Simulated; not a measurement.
# V_O(1) in ZrO₂: formation energy and charge states

An O vacancy (V_O(1)) in ZrO₂ (P2₁/c), in a supercell of 96 atoms, by r²SCAN. The number in brackets tells inequivalent sites apart, in the order of the run's input. Formation energies are given with chemical potentials of the pure elements. For O this is the O-rich limit, where the defect costs the most; under Zr-rich conditions every energy is 5.61 eV lower. Each straight piece belongs to one charge state, whose charge is the slope; dots mark the transition levels.

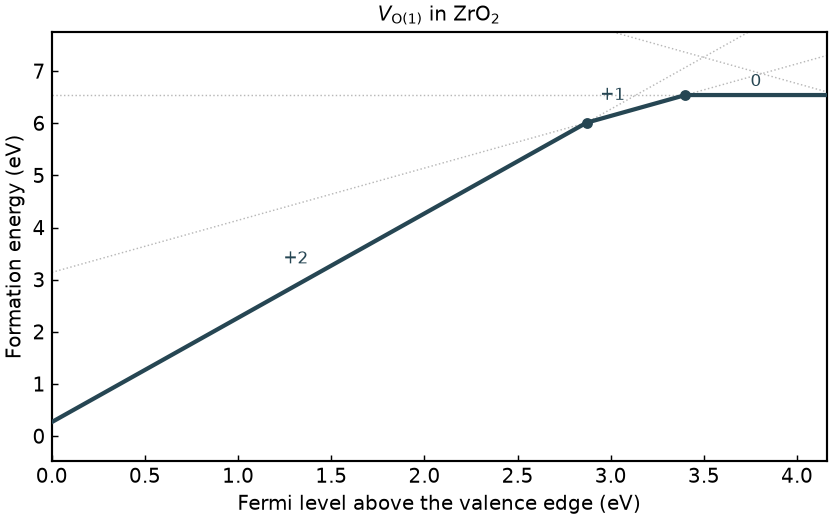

As the Fermi level rises through the gap, the lowest state goes +2 → +1 → 0. The transition levels are ε(+2/+1) = 2.87 eV and ε(+1/0) = 3.40 eV, counted from the valence edge. ε(0/−1) lies less than 0.2 eV outside the gap, too little to rule it out inside.

Charge states from +2 to −1 were run. Charged states carry corrections for the periodic images and the potential's zero, of up to 0.19 eV. The gap is 4.16 eV in r²SCAN, as a rule still less than the measured one.

Values given without a source come from calculations.

Wall times in the study that this comes from, which may hold more runs than are used here, all on 8 threads of Arm Neoverse V1, shared host:

| run | level | formula | atoms | charge | k-mesh | cutoff | runs | wall time |
| --- | --- | --- | --- | --- | --- | --- | --- | --- |
| SCF | r2SCAN | ZrO2 | 12 | 0 | 6×6×5 | 500 eV | 1 | 10 s |
| SCF | r2SCAN | ZrO2 | 96 | 0 | 1×1×1 | 500 eV | 1 | 14 s |
| relaxation of atoms | r2SCAN | ZrO2 | 96 | 0 | 1×1×1 | 500 eV | 2 | 32 s to 2.7 min each |
| relaxation of atoms | r2SCAN, spin-polarised | Zr32O63 | 95 | -1 | 1×1×1 | 500 eV | 1 | 18 min |
| relaxation of atoms | r2SCAN | Zr32O63 | 95 | 0 | 1×1×1 | 500 eV | 1 | 4 min |
| relaxation of atoms | r2SCAN, spin-polarised | Zr32O63 | 95 | +1 | 1×1×1 | 500 eV | 1 | 7.8 min |
| relaxation of atoms | r2SCAN | Zr32O63 | 95 | +2 | 1×1×1 | 500 eV | 1 | 3.2 min |
| relaxation of atoms and bands | r2SCAN | ZrO2 | 12 | 0 | 2×2×2 | 500 eV | 1 | 40 s |
| SCF and fields at the nuclei, from a saved state | r2SCAN, spin-polarised | Zr32O63 | 95 | -1 | 2×2×2 | 500 eV | 1 | 8.3 min |
| SCF, from a saved state | r2SCAN | Zr32O63 | 95 | 0 | 2×2×2 | 500 eV | 4 | 3 to 4 min each |
| SCF and fields at the nuclei, from a saved state | r2SCAN, spin-polarised | Zr32O63 | 95 | +1 | 2×2×2 | 500 eV | 1 | 6 min |
| SCF, from a saved state | r2SCAN | Zr32O63 | 95 | +2 | 2×2×2 | 500 eV | 1 | 3 min |
| SCF and bands | r2SCAN | ZrO2 | 12 | 0 | 4×4×4 | 500 eV | 1 | 24 s |
| place-levels (post-processing) | r2SCAN | Zr32O63 | 95 | 0 | – | – | 1 | 0.57 s |

Each time is that of one step. Some steps read the files of earlier runs, which need not all be listed here.
